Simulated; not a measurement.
# HfF+ (quintet): inputs that go wrong

2 inputs are run for HfF+ (quintet) as typed; the log has to tell whether the result can be used and what must change.

Method: the settings change from run to run; program: unnamed code, Gaussian basis.

31 further runs of the same task are left out: 12 for a known fault of the program, 8 that didn't finish, 11 set aside as unsound or not needed. Runs told in other sessions of the task aren't counted.

## 1. What is computed

The geometry is a PBE0/def2-TZVP stationary point (not a proven minimum) of the parent state, kept for this charge and spin. No spin-orbit coupling is included. Elements past krypton take def2 core potentials.

2 atoms, charge 1, spin multiplicity 5.

Atoms are counted from 1 here; the program's logs count them from 0.

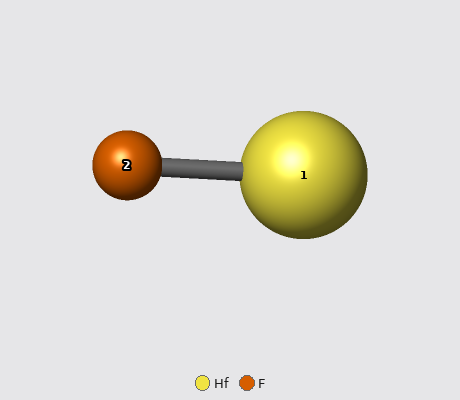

The geometry (hafnium yellow, fluorine orange); atoms are numbered from 1 in the order of the file.

## 2. Attempt 1

The input, in.yaml:

```yaml
crystal:
  periodic: [false, false, false]
  atoms:
    - {symbol: Hf, position_ang: [0.000000, 0.000000, 0.000000]}
    - {symbol: F, position_ang: [0.000000, 0.000000, 1.893800]}
basis:
  gaussian: {orbitals: def2-SVP, point_charges: [{charge: 1.00, position_ang: [2.774, 0.434, -0.145]}]}
total_charge: 1
magnetization: {spin_polarized: false, initial_magnetization: 4}
correlation: {method: sc_nevpt2, electrons: outside_noble_gas, active_space: {window: {electrons: 6, orbitals: 6}, states: [{multiplicity: 5, irrep: Sigma, weights: [1]}]}}
```

Command:

```console
> dft run in.yaml --threads 1 --pin off --events-out ev --progress --plain --max-ram 2393MiB
```

Log:

```text
Functional definition: HF
  name "HF"
  cite "Fock, Z. Phys. 61, 126 (1930) doi:10.1007/BF01340294"
  parent pbe
  exchange = exact_x
  correlation = 0
the irreps are read with x along [-0.000, 0.000, 1.000], y along [0.988, 0.155, -0.000] and z along [-0.155, 0.988, -0.000] of the geometry given
806 factors; integrals over basis functions are off by at most 1.5e-7 eV
mean field evaluation 1: about -3975.7437 eV, gradient 2.8e1 eV
mean field evaluation 2: about -3975.9158 eV, gradient 2.7e1 eV
mean field evaluation 4: about -3978.6694 eV, gradient 2.2e0 eV
mean field evaluation 8: about -3978.7702 eV, gradient 3.6e-1 eV
mean field evaluation 16: about -3978.7665 eV, gradient 1.0e-1 eV
mean field evaluation 32: about -3979.2702 eV, gradient 6.3e-2 eV
mean field evaluation 64: about -3979.2672 eV, gradient 1.2e-1 eV
mean field evaluation 96: about -3979.2176 eV, gradient 2.3e0 eV
mean field evaluation 128: about -3979.2672 eV, gradient 8.8e-2 eV
mean field evaluation 160: about -3979.2682 eV, gradient 2.5e-1 eV
mean field evaluation 192: about -3979.1776 eV, gradient 1.1e0 eV
mean field evaluation 224: about -3979.2486 eV, gradient 5.4e-1 eV
mean field evaluation 256: about -3978.8772 eV, gradient 2.7e-1 eV
mean field evaluation 288: about -3979.2712 eV, gradient 1.4e-2 eV
mean field evaluation 320: about -3976.0937 eV, gradient 1.3e1 eV
mean field evaluation 352: about -3979.2728 eV, gradient 4.0e-1 eV
mean field evaluation 384: about -3979.2820 eV, gradient 5.8e-2 eV
mean field evaluation 416: about -3978.6883 eV, gradient 2.7e0 eV
mean field evaluation 448: about -3979.2744 eV, gradient 6.6e-3 eV
mean field evaluation 480: about -3979.2890 eV, gradient 1.4e-1 eV
mean field evaluation 512: about -3979.2480 eV, gradient 1.9e0 eV
mean field evaluation 544: about -3975.3663 eV, gradient 2.8e1 eV
mean field evaluation 576: about -3977.2281 eV, gradient 2.0e0 eV
mean field evaluation 608: about -3979.2058 eV, gradient 1.1e0 eV
mean field evaluation 640: about -3979.2682 eV, gradient 2.0e-6 eV
mean field evaluation 672: about -3978.7660 eV, gradient 2.8e-5 eV
mean field evaluation 704: about -3979.2513 eV, gradient 1.8e-1 eV
mean field evaluation 736: about -3979.1453 eV, gradient 5.9e-1 eV
mean field -3979.27443410 eV, -146.2356382039 hartree, gradient 2.0e-6 eV, S^2 6.000000; 31 other end points of the search recorded, 0 dependent functions left out
reference -3979.26818477 eV, -146.2354085454 hartree; 12, 8 occupied and 34, 38 virtual orbitals, 806 factors
Error: the irrep Sigma is not accepted for these orbitals, which take A', A'', or 1 to 2
```

Run time: 14 s. Hardware: 1 thread of Arm Neoverse V1, shared host.

What is wrong: The run stopped with an error. The symmetry label isn't among those of the (sub)group in which the program labels its orbitals. Fix: name an irrep that the log lists.

## 3. Attempt 2

The input, in.yaml:

```yaml
crystal:
  periodic: [false, false, false]
  atoms:
    - {symbol: Hf, position_ang: [0.000000, 0.000000, 0.000000]}
    - {symbol: F, position_ang: [0.000000, 0.000000, 1.893800]}
basis:
  gaussian: {orbitals: def2-SVP}
total_charge: 1
magnetization: {spin_polarized: false, initial_magnetization: 4}
hamiltonian: {xc: pbe0}
correlation: {active_space: {window: {electrons: 6, orbitals: 6}}}
```

The command is unchanged.

Log:

```text
Error: invalid value for `correlation.active_space`: it starts from restricted Hartree–Fock orbitals; set hamiltonian.xc: hf without magnetization.spin_polarized
```

Run time: 0.03 s. Hardware: 1 thread of Arm Neoverse V1, shared host.

**Diagnosis.** The run was refused. An active space is asked on a functional's orbitals. Cure: start from Hartree-Fock.

## 4. Summary

```
attempt                 level                ended                                                                                            cause    time
      1  NEVPT2(6,6)/def2-SVP  stopped by an error  the symmetry label isn't among those of the (sub)group in which the program labels its orbitals    14 s
      2  CASSCF(6,6)/def2-SVP              refused                                              an active space is asked on a functional's orbitals  0.03 s
```

1 stopped by an error, 1 refused.
